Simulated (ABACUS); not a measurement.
System: InP, space group P6_3mc (No. 186).

The given structure:
```
CELL_PARAMETERS angstrom
4.16811 0.00000 0.00000
-2.08406 3.60969 0.00000
0.00000 0.00000 6.83999
ATOMIC_POSITIONS crystal
In 0.33333 0.66667 0.00020
In 0.66667 0.33333 0.50020
P 0.33333 0.66667 0.37480
P 0.66667 0.33333 0.87480
```

How it was computed, with ABACUS 3.10.1: DFT in plane waves or numerical atomic orbitals with pseudopotentials, no spin polarisation; energies at scaled volumes of the given cell, shape and fractions fixed, counted from the fit's minimum, third-order Birch-Murnaghan fit. Level: PBE.

k mesh 6×6×4; occupations Fermi–Dirac; smearing width 0.05 eV; potentials unnamed-code NC PBE; wave cutoff 1361 eV; density cutoff 5442 eV; program settings basis DZP.

What does the calculation give for the energy and pressure against volume? The volume takes the values 24.18, 25.21, 26.24, 27.27 Å³/atom.

A third-order Birch–Murnaghan fit gives V0 = 26.79 Å³/atom, B0 = 58.5 GPa and B′ = 4.8. The energy falls from 56.26 meV/atom at volume 24.18 Å³/atom to 1.54 meV/atom at 27.27 Å³/atom. The pressure falls from 7.64 GPa at volume 24.18 Å³/atom to −1.00 GPa at 27.27 Å³/atom, and changes sign near 26.8 Å³/atom.

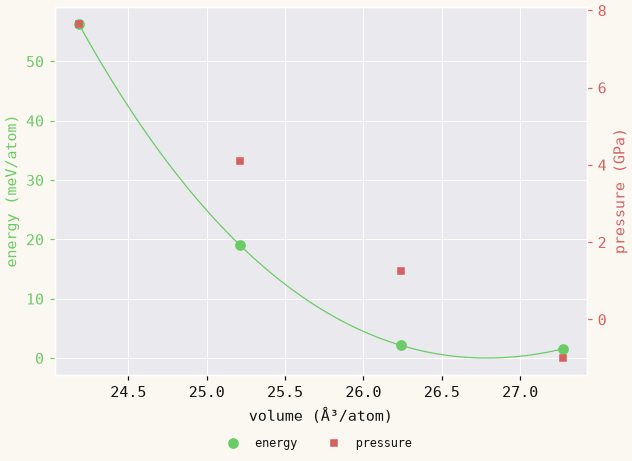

Note: home made orbitals; shape and atomic fractions are frozen while scaling, which makes layered, chain and framework solids too stiff.

Timing: 4 of the runs behind this (PBE equation of state; inputs of 4 atoms) took 4.5 to 5.5 s of wall time each, on 4 MPI ranks of AMD EPYC 9R45 (Zen 5). The hosts were shared with other jobs.
